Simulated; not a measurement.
Geometry relaxation of ThPb

- system: ThPb (I4₁/amd, 4 atoms in the cell)
- method: DFT PBEsol, scalar-relativistic, plane waves, PAW, no spin polarisation

The structure derives from an entry of the Crystallography Open Database. It belongs to a series of runs on one base structure; here: volume 29.421 Å³/atom.

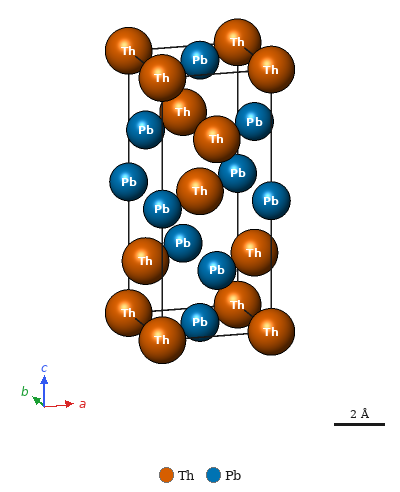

*The structure as given in the input (spheres-only view of the cell 2 times as large as that of the calculation, set on its symmetry axes, seen slightly off an axis). An atom can appear more than once, as a periodic image.*

Input
```yaml
crystal:
  lattice:
    - [-2.3137367048, 2.3137367048, 5.4957353875]
    - [2.3137367048, -2.3137367048, 5.4957353875]
    - [2.3137367048, 2.3137367048, -5.4957353875]
  atoms:
    - { symbol: Th, position: [0.0, 0.0, 0.0] }
    - { symbol: Th, position: [0.75, 0.25, 0.5] }
    - { symbol: Pb, position: [0.5, 0.5, 0.0] }
    - { symbol: Pb, position: [0.25, 0.75, 0.5] }
basis:
  ecutwfc: 420
  ecutrho_ratio: 4
kpoints:
  mp_grid: { grid: [6, 6, 6] }
hamiltonian:
  xc: pbesol
scf:
  occupations: { method: gaussian, width: 0.05 }
output:
  forces: true
  stress: true
  eigenvalues: true
relax:
  f_tol: 0.04
  max_steps: 40
  cell: { stress_tol: 0.4, fix: [volume] }
```

Machine: 4 threads of Arm Neoverse V1, 24 GiB of memory available, shared host.

Run as:
```bash
dft run input.yaml --threads 4 --pin off --max-ram 8192MiB --backend cpu --events-out ev --progress --plain --runs-dir out
```

Output
```
Engine: dft, aarch64-unknown-linux-gnu
Pseudopotentials: kind: paw
Pseudopotential: Th, paw, valence charge 12, recommended cutoff 420 eV (normal), Th.paw
Pseudopotential: Pb, paw, valence charge 14, recommended cutoff 420 eV (normal), Pb.paw
Functional definition: PBEsol
  exchange = pbesol_x
  correlation = pbesol_c
Crystal: 4 atoms, lattice volume = 117.683 Å³
Basis set: ecut = 420 eV, 2315 PW (Γ), exchange–correlation on 90×90×90 points (8 copies of the dense FFT grid, shifted against one another)
Bands: 32, of which v1, the nominal top of the filled ones, is band 26 counted from 1 (25 counted from 0)
Symmetry: 16 space group operations
Space group: I41/amd (ITA 141), of the structure as read, at distance tolerance 4.9e-5 Å
k-points: 30 of 216
Non-local potential: Th, projectors of the file, l = 0: 3, l = 1: 2, l = 2: 2, l = 3: 3
Non-local potential: Pb, projectors of the file, l = 0: 2, l = 1: 2, l = 2: 2, l = 3: 2
PAW form: soft (Blöchl's): semilocal exchange-correlation on the pseudo side does not see the compensation charge
PAW frozen core: Th, regenerated for the run's functional, and the local potential with it (the file was generated under x = pbe(κ = 0.804, μ = 0.2195149727645171), c = pbe(β = 0.06672455060314922))
PAW frozen core: Pb, regenerated for the run's functional, and the local potential with it (the file was generated under x = pbe(κ = 0.804, μ = 0.2195149727645171), c = pbe(β = 0.06672455060314922))
PAW one-centre angular grid: Th, 590 points (default); XC on 64 Gauss nodes
PAW one-centre angular grid: Pb, 590 points (default); XC on 64 Gauss nodes
Initial density: superposition of atomic densities (neutral atoms: chi_scale 0, normalization atom), corrected by the library's trained network
Initial wavefunctions: pseudopotential atomic-orbital guess
Functional: x = pbesol(κ = 0.804, μ = 0.12345679012345678), c = pbesol(β = 0.046)
SCF iter   1: F=—  HF=-49623.178225 eV  |F-HF|=—  |Δ(HF+E_count)|=         —  Δρ=3.74e-3  dr2=1.26e-2  ethr=1.77e-3  ⟨swp⟩=6.7  Hψ=4232  notcnv=0
preconditioner: auto → Resta (q_TF=auto, 2.381 Å⁻¹)  ε∞=4.1  [insulator: Δε(μ)=0.051 eV  Ē_g=13.467 eV  σ=0.050 eV  W_gap=0.52  n_scr=32 (ndim 8)  ℏωp=23.7 eV  f_vac=0.000  D(μ)=3.75/eV (n_scr^D=32)  ε∞_Penn≈4.1]
SCF iter   2: F=—  HF=-49623.179776 eV  |F-HF|=—  |Δ(HF+E_count)|=   1.55e-3  Δρ=2.05e-3  dr2=2.99e-3  ethr=2.43e-5  ⟨swp⟩=3.0  Hψ=2182  notcnv=0  defer=33
SCF iter   3: F=—  HF=-49623.179942 eV  |F-HF|=—  |Δ(HF+E_count)|=   1.66e-4  Δρ=4.11e-4  dr2=1.93e-4  ethr=5.76e-6  ⟨swp⟩=2.0  Hψ=1339  notcnv=0  defer=33
SCF iter   4: F=—  HF=-49623.179931 eV  |F-HF|=—  |Δ(HF+E_count)|=   1.06e-5  Δρ=1.09e-4  dr2=9.52e-6  ethr=3.70e-7  ⟨swp⟩=2.1  Hψ=1213  notcnv=0  defer=33
SCF iter   5: F=—  HF=-49623.179881 eV  |F-HF|=—  |Δ(HF+E_count)|=   5.02e-5  Δρ=1.77e-5  dr2=2.22e-7  ethr=1.83e-8  ⟨swp⟩=2.5  Hψ=1668  notcnv=0  defer=33
SCF iter   6: F=-49623.179881 eV  HF=-49623.179881 eV  |F-HF|=9.53e-10  |Δ(HF+E_count)|=   1.17e-8  Δρ=3.25e-6  dr2=1.11e-8  ethr=1.92e-10  ⟨swp⟩=12.5  Hψ=4726  notcnv=0
SCF 1 converged in 6 iterations: F = -49623.179881 eV  dr2 = 1.11e-8
  greatest PAW one-centre occupation: 0.979 electrons in one spin orbital (limit 2), on the Th atom at site 1 (counted from 0), in its partial waves of l = 0
relax step   1: F+E_penalty+E_count = -49623.17988118 eV  Δ(F+E_penalty+E_count) = +0.000e0 eV  max|allowed force component| = 2.082e-17 eV/Å  Δτ_max = 0.0000 Å  P = +0.233 GPa  Ω = 117.683 Å³  fix = [volume]  reactions: volume +0.233 GPa  (6 SCF iters, dr2 threshold 1.00e-7 eV, accepted)
Basis set: ecut = 420 eV, 2291 PW (Γ), exchange–correlation on 90×90×90 points (8 copies of the dense FFT grid, shifted against one another)
Initial density: handed on by an earlier stage of this run
Initial wavefunctions: those handed on with the density
iter 1 solved again at ethr=1.00e-5 eV; its pass at ethr=3.10e-3 eV (dr2=5.20e-3 eV) is discarded
SCF iter   1: F=—  HF=-49623.187102 eV  |F-HF|=—  |Δ(HF+E_count)|=         —  Δρ=1.69e-3  dr2=5.56e-3  ethr=1.00e-5  ⟨swp⟩=3.3  Hψ=7200  notcnv=0
preconditioner: auto → Kerker (q_TF=auto, 2.381 Å⁻¹)  [metal: Δε(μ)=0.037 eV  Ē_g=13.453 eV  σ=0.050 eV  W_gap=0.40  n_scr=32 (ndim 8)  ℏωp=23.7 eV  f_vac=0.000  D(μ)=3.21/eV (n_scr^D=22)]
SCF iter   2: F=—  HF=-49623.186116 eV  |F-HF|=—  |Δ(HF+E_count)|=   9.86e-4  Δρ=1.00e-3  dr2=1.88e-3  ethr=1.00e-5  ⟨swp⟩=1.3  Hψ=975  notcnv=0
SCF iter   3: F=—  HF=-49623.185594 eV  |F-HF|=—  |Δ(HF+E_count)|=   5.21e-4  Δρ=1.38e-4  dr2=2.87e-5  ethr=3.62e-6  ⟨swp⟩=2.0  Hψ=1137  notcnv=0
SCF iter   4: F=—  HF=-49623.185532 eV  |F-HF|=—  |Δ(HF+E_count)|=   6.25e-5  Δρ=3.37e-5  dr2=1.82e-6  ethr=5.52e-8  ⟨swp⟩=2.0  Hψ=1558  notcnv=0
SCF iter   5: F=-49623.185532 eV  HF=-49623.185532 eV  |F-HF|=2.41e-8  |Δ(HF+E_count)|=   2.76e-7  Δρ=6.96e-6  dr2=7.37e-8  ethr=7.69e-10  ⟨swp⟩=10.2  Hψ=5080  notcnv=0
SCF 2 converged in 5 iterations: F = -49623.185532 eV  dr2 = 7.37e-8
relax step   2: F+E_penalty+E_count = -49623.18553154 eV  Δ(F+E_penalty+E_count) = -5.650e-3 eV  max|allowed force component| = 3.816e-17 eV/Å  Δτ_max = 0.0000 Å  P = -0.205 GPa  Ω = 117.683 Å³  energy of the carried Pulay correction = -5.987e-6 eV  fix = [volume]  reactions: volume -0.205 GPa  (5 SCF iters, dr2 threshold 4.00e-7 eV, accepted)
Initial wavefunctions: pseudopotential atomic-orbital guess (no wavefunctions were taken with the density)
iter 1 solved again at ethr=2.38e-7 eV; its pass at ethr=3.10e-3 eV (dr2=1.24e-4 eV) is discarded
SCF iter   1: F=—  HF=-49623.185599 eV  |F-HF|=—  |Δ(HF+E_count)|=         —  Δρ=1.75e-5  dr2=9.84e-8  ethr=2.38e-7  ⟨swp⟩=4.3  Hψ=7446  notcnv=0
eigensolver tolerance schedule: the retry pair's looser diagonalisation over-reported the residual by 1258.92 of it (diagonalisation noise at 0.11 of the residual, at the tolerance the schedule requests for it); recorded, not acted on — ethr = c·dr2/N_el stays at c = 1.0e-1
preconditioner: auto → Kerker (q_TF=auto, 2.381 Å⁻¹)  [metal: Δε(μ)=0.039 eV  Ē_g=13.468 eV  σ=0.050 eV  W_gap=0.41  n_scr=32 (ndim 8)  ℏωp=23.7 eV  f_vac=0.000  D(μ)=3.19/eV (n_scr^D=22)]
SCF iter   2: F=—  HF=-49623.185544 eV  |F-HF|=—  |Δ(HF+E_count)|=   5.43e-5  Δρ=9.58e-6  dr2=4.31e-8  ethr=1.89e-10  ⟨swp⟩=2.9  Hψ=2120  notcnv=0
SCF iter   3: F=-49623.185544 eV  HF=-49623.185544 eV  |F-HF|=4.15e-10  |Δ(HF+E_count)|=   1.81e-8  Δρ=1.06e-6  dr2=1.55e-9  ethr=4.92e-12  ⟨swp⟩=7.5  Hψ=4934  notcnv=0
SCF 3 converged in 3 iterations: F = -49623.185544 eV  dr2 = 1.55e-9
relax step   3: F+E_penalty+E_count = -49623.18554443 eV  Δ(F+E_penalty+E_count) = -1.290e-5 eV  max|allowed force component| = 3.816e-17 eV/Å  Δτ_max = 0.0000 Å  P = -0.206 GPa  Ω = 117.683 Å³  fix = [volume]  reactions: volume -0.206 GPa  stress off target by 3.86e-1 GPa on what of the cell is left free  SCF on the basis re-selected at this cell (its energy is not comparable with the rows above)  (3 SCF iters)
```

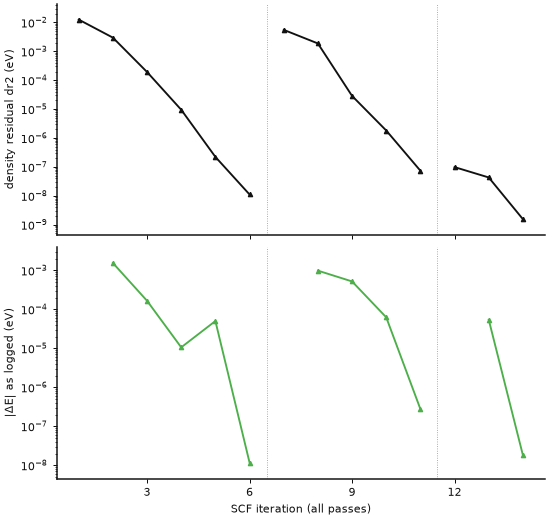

*Convergence of the self-consistent field: density residual dr2 and size of the energy change against the SCF iteration. The dotted lines part the SCF passes of the relaxation: geometry steps, rejected trials and re-solves on a re-selected basis.*

The passes take 6, 5 and 3 iterations.

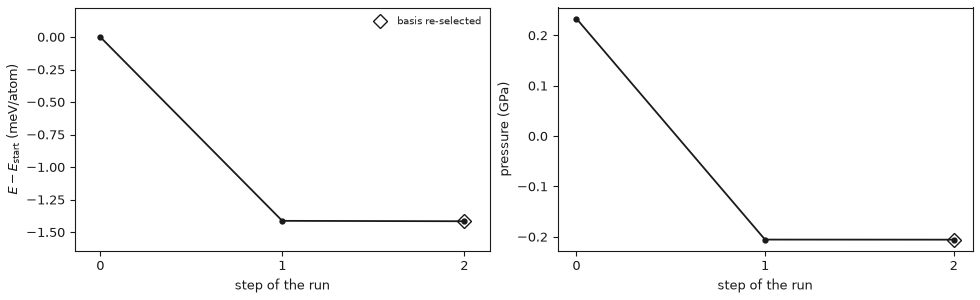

*Progress of the relaxation, step by step (the first geometry is step 0 here and step 1 in the log).*

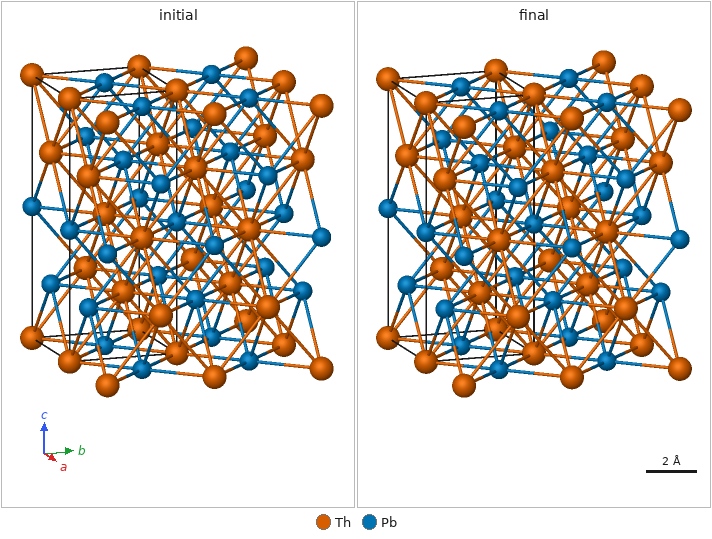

*Before (left) and after (right) the relaxation, at one scale (ball-and-stick view of the cell 2 times as large as that of the calculation, set on its symmetry axes, repeated 2 × 2 × 1, seen slightly off an axis).*

The atoms keep their places relative to the cell (all moves are under 0.005 Å). The drawn cell changes at constant volume: a = b 4.627 → 4.664 Å (+0.8 %), c 10.991 → 10.821 Å (−1.6 %). Among the contacts that change: Th1–Pb3 3.272 → 3.298 Å, Th1–Pb4 3.592 → 3.572 Å, Th1–Th2 3.592 → 3.572 Å. The space group stays I4_1/amd (No. 141). The energy falls by 1.4 meV per atom in 1 geometry step. All forces vanish by symmetry, so only the cell relaxes. Pressure: 0.23 GPa at the start and −0.21 GPa at the end. A last SCF at the same geometry on a re-selected plane-wave basis shifts the energy by next to nothing (0.0 meV per atom). (Atoms are counted from 1 in the order of the input.)

```
basis re-selected at this cell: Δ(F+E_penalty+E_count) = -1.290e-5 eV, ΔP = -0.000 GPa vs the last step (what re-selecting the basis moved, of the pressure what is left beyond the Pulay correction that the steps carried, after the strain that the cell walked since its last selection, with what the two solves' SCF thresholds leave and, on support functions, any second-order correction that the steps lacked; it is no measure of the basis error at this ecutwfc). This SCF's stress stands 3.86e-1 GPa from its target on what of the cell is left free (relax.cell.stress_tol is 4.00e-1 GPa) and its largest allowed force component is 3.82e-17 eV/Å (relax.f_tol is 4.00e-2 eV/Å): within both
SCF converged after 3 iterations
Free energy (F): -49623.185544 eV
Harris-Foulkes:  -49623.185544 eV  (|F-HF|=4.15e-10)
Internal energy: -49623.181558 eV  (E = F + TS)
E sigma→0 (E₀):  -49623.183551 eV
Entropy (-TS):   -0.003987 eV (-0.997 meV/atom)
Fermi energy:    14.416025 eV
--- Per-component energies (eV) ---
  E_band       = -14.208064
  E_kinetic    = 1035.135764
  E_local      = -2609.621567  (includes V_loc(G=0)·N_el)
  E_nonlocal   = 1023.044485
  E_hartree    = 968.470678
  E_xc         = -1209.788852
  E_vxc        = -621.664600  (∫ρ·V_xc dr)
  E_paw        = -44266.225917  (= ΣΔE_a)
  E_vpaw       = -778.043250  (= ΣTr[D̂ρ^β])
  E_aug_tail   = 0.000095  (compensation charges beyond the density's cutoff)
  E_ewald      = -4564.595135
  E_core_change = 0.398890  (= ΣΔE_core)
  E_smearing   = -0.003987  (= −TS)
  E_closure    = -0.000000  (closes the sum)
  Σ components = -49623.185544   (vs F -49623.185544, Δ=0.00e0)
--- Forces (eV/Å), atoms counted from 1 ---
  atom   1  Th     0.00000000     0.00000000     0.00000000
  atom   2  Th    -0.00000000     0.00000000     0.00000000
  atom   3  Pb    -0.00000000    -0.00000000     0.00000000
  atom   4  Pb     0.00000000    -0.00000000     0.00000000
  max |Σ_I F_I| component: 5.90e-17 eV/Å
--- Stress (GPa, compression-positive) ---
       -0.398414       0.000000       0.000000
        0.000000      -0.398414      -0.000000
       -0.000000       0.000000       0.180075
  P = ⅓ Tr σ = -0.2056 GPa (-2.056 kbar)
--- Band table (eV; the first three rows and the last of 30) ---
  k-point 0: bands = ["-25.6116", "-25.4608", "-4.1217", "-3.6170", "-3.6170", "-3.3419", "-3.3419", "-2.8350", "-2.2823", "-2.2564", "-2.2171", "-2.2171", "-2.2078", "-2.1849", "-2.1657", "-2.0928", "-2.0914", "-2.0914", "3.9974", "6.7658", "11.5862", "13.1483", "13.1483", "13.3292", "13.9726", "13.9726", "14.2090", "14.9841", "15.0212", "15.0212", "15.2452", "15.4927"]
  k-point 1: bands = ["-25.6003", "-25.4698", "-4.1314", "-3.7497", "-3.7135", "-3.5150", "-3.2896", "-2.8134", "-2.2772", "-2.2277", "-2.2165", "-2.2037", "-2.1822", "-2.1455", "-2.0971", "-2.0680", "-2.0617", "-2.0529", "4.5309", "6.8339", "11.3989", "11.6997", "12.0925", "12.6140", "14.1217", "14.5739", "14.7149", "14.8593", "15.0202", "15.1910", "15.4411", "15.4985"]
  k-point 2: bands = ["-25.5706", "-25.4954", "-4.1077", "-3.8794", "-3.7608", "-3.6116", "-3.1779", "-2.8758", "-2.2852", "-2.2356", "-2.1980", "-2.1863", "-2.1794", "-2.1435", "-2.1117", "-2.0958", "-2.0528", "-2.0326", "5.3440", "6.2657", "11.3546", "11.4645", "12.0632", "12.4648", "14.2995", "14.3832", "14.5966", "15.1605", "15.2633", "15.6037", "15.6954", "15.7482"]
  k-point 29: bands = ["-25.5369", "-25.5369", "-3.7636", "-3.7636", "-3.5107", "-3.5107", "-3.1395", "-3.1395", "-2.2922", "-2.2922", "-2.2656", "-2.2656", "-2.2451", "-2.2451", "-2.1221", "-2.1221", "-2.0640", "-2.0640", "5.3378", "5.3378", "12.3968", "12.3968", "13.0917", "13.0917", "14.1629", "14.1629", "14.6365", "14.6365", "14.6989", "14.6989", "15.4101", "15.4101"]
--- Relaxed structure (2 steps of the walk, 2 accepted, 1 SCFs on fresh bases) ---
  F+E_penalty+E_count = -49623.18554443 eV   max|allowed force component| = 3.816e-17 eV/Å   (the final SCF, on the basis selected at the relaxed cell)
  cell:  # Å, volume = 117.6830 Å³
    - [-2.3319042567535355, 2.3319042567535355, 5.410435897108661]
    - [2.3319042567535355, -2.3319042567535355, 5.410435897108661]
    - [2.3319042567535355, 2.3319042567535355, -5.410435897108661]
  atoms:
    - { symbol: Th, position: [1.6257605780414292e-35, 4.519614406955173e-35, 6.145374984996603e-35] }
    - { symbol: Th, position: [0.75, 0.24999999999999997, 0.5] }
    - { symbol: Pb, position: [0.49999999999999994, 0.49999999999999994, -3.361829977208895e-35] }
    - { symbol: Pb, position: [0.24999999999999997, 0.75, 0.5] }
```

Trajectory as extended XYZ (Å, eV, eV/Å), 3 frames, from step=1 to step=3
```
4
Lattice="-2.3137 2.3137 5.4957 2.3137 -2.3137 5.4957 2.3137 2.3137 -5.4957" Properties=species:S:1:pos:R:3:forces:R:3 step=1 energy=-49623.17988 pressure_GPa=0.23
Th    0.0000    0.0000    0.0000    0.0000   0.0000   0.0000
Th    0.0000    2.3137    2.7479    0.0000   0.0000   0.0000
Pb    0.0000    0.0000    5.4957    0.0000   0.0000   0.0000
Pb    2.3137    0.0000    2.7479    0.0000   0.0000   0.0000
4
Lattice="-2.3319 2.3319 5.4104 2.3319 -2.3319 5.4104 2.3319 2.3319 -5.4104" Properties=species:S:1:pos:R:3:forces:R:3 step=2 energy=-49623.18553 pressure_GPa=-0.21
Th    0.0000    0.0000    0.0000    0.0000   0.0000   0.0000
Th    0.0000    2.3319    2.7052    0.0000   0.0000   0.0000
Pb    0.0000    0.0000    5.4104    0.0000   0.0000   0.0000
Pb    2.3319    0.0000    2.7052    0.0000   0.0000   0.0000
4
Lattice="-2.3319 2.3319 5.4104 2.3319 -2.3319 5.4104 2.3319 2.3319 -5.4104" Properties=species:S:1:pos:R:3:forces:R:3 step=3 energy=-49623.18554 pressure_GPa=-0.21
Th    0.0000    0.0000    0.0000    0.0000   0.0000   0.0000
Th    0.0000    2.3319    2.7052    0.0000   0.0000   0.0000
Pb    0.0000    0.0000    5.4104    0.0000   0.0000   0.0000
Pb    2.3319    0.0000    2.7052    0.0000   0.0000   0.0000
```

Results in brief

| quantity | value |
| --- | --- |
| outcome | converged |
| space group (tolerance 0.01 Å) | I4₁/amd (141) |
| electrons treated | 52 |
| free energy | −49623.1855 eV |
| Fermi energy | 14.416 eV |
| gap on the k-point mesh | none (metallic) |
| pressure | −0.21 GPa |
| final volume | 117.68 Å³ |
| largest force (length of the vector) at the end | under 0.001 eV/Å |
| final cell | a = 6.336 Å, b = 6.336 Å, c = 6.336 Å, α = 136.81°, β = 136.81°, γ = 62.73° |
| wall time | 7.3 s (CPU time 26 s) |
| peak memory | 0.55 GiB |

Remarks

Spin–orbit coupling is left out, which matters for Pb and Th.
